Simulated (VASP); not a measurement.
# Band structures of CdSe and CdTe

CdSe and CdTe in one structure type (F4̄3m), both computed with r²SCAN in VASP. They differ in one element alone, Se and Te, which stand in one column of the periodic table. Each panel has its zero at its own valence-band top.

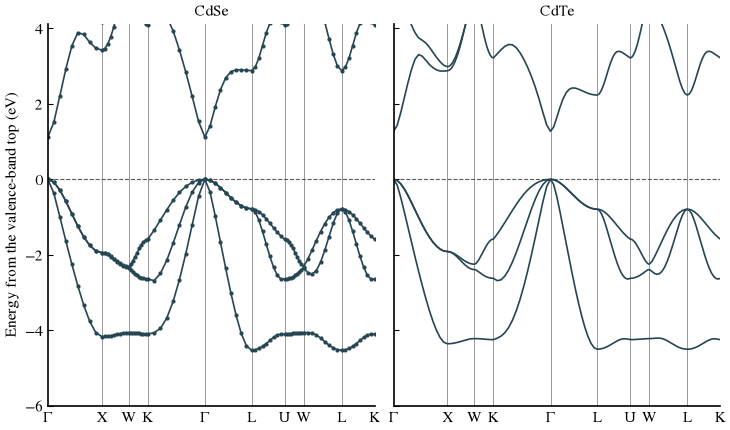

| compound | a (Å) | gap on the path (eV) | kind | valence top | conduction bottom |
| --- | --- | --- | --- | --- | --- |
| CdSe | 6.05 | 1.12 | direct | Γ | Γ |
| CdTe | 6.48 | 1.27 | direct | Γ | Γ |

From CdSe to CdTe the gap rises, from 1.12 to 1.27 eV. Both gaps are direct on this path. Spin–orbit coupling is left out, which matters most for the heaviest of them.

Measured cost of the runs behind these results (VASP, SCF and bands, r2SCAN, 2 atoms, k-mesh 6×6×6), on shared hosts:

| formula | cutoff | hardware | wall time |
| --- | --- | --- | --- |
| CdSe | 350 eV | 4 MPI ranks of Intel Xeon Platinum 8259CL at 2.50GHz (Skylake/Cascade Lake) | 38 s |
| CdTe | 400 eV | 2 MPI ranks of Intel Xeon 6975P-C (Granite Rapids) | 2.3 min |
